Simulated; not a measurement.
# In on the Mg site in MgF₂: how the atoms around it move

In on the Mg site in MgF₂, a crystal with space group P4₂/mnm: charge state +1, in a supercell of 72 atoms. The atoms were relaxed with PBEsol.

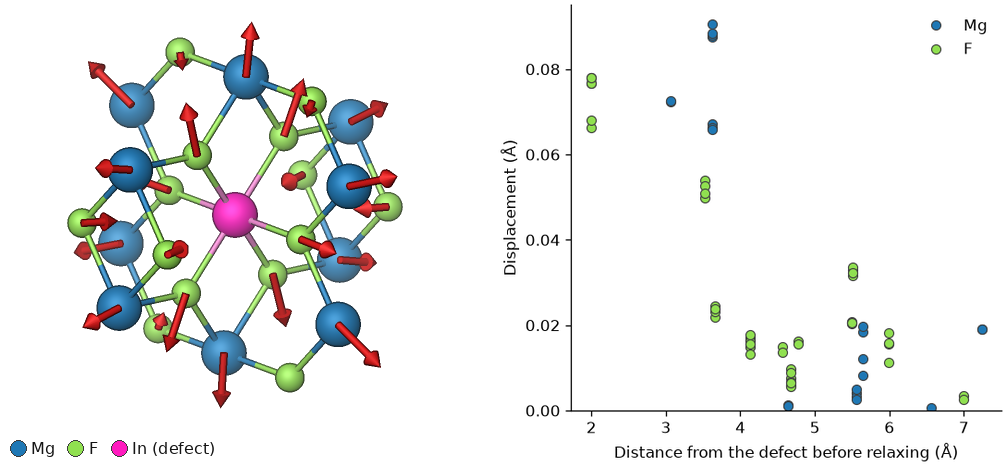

Left: the surroundings of the defect before relaxing, with arrows 17 times as long as the displacements. Right: how far each other atom moves.

The nearest neighbours of the In atom are six F. Their distance from it grows from 2.00 to 2.07 Å on average. The largest displacement of another atom is 0.09 Å; beyond 4.6 Å, half the shortest distance between a defect and its periodic image, no atom moves by more than 0.04 Å.

The run (relaxation of atoms, PBEsol, Mg23InF48, 72 atoms, charge +1, k-mesh 1×1×1, cutoff 420 eV) took 56 s on 4 threads of Arm Neoverse V1, shared host.
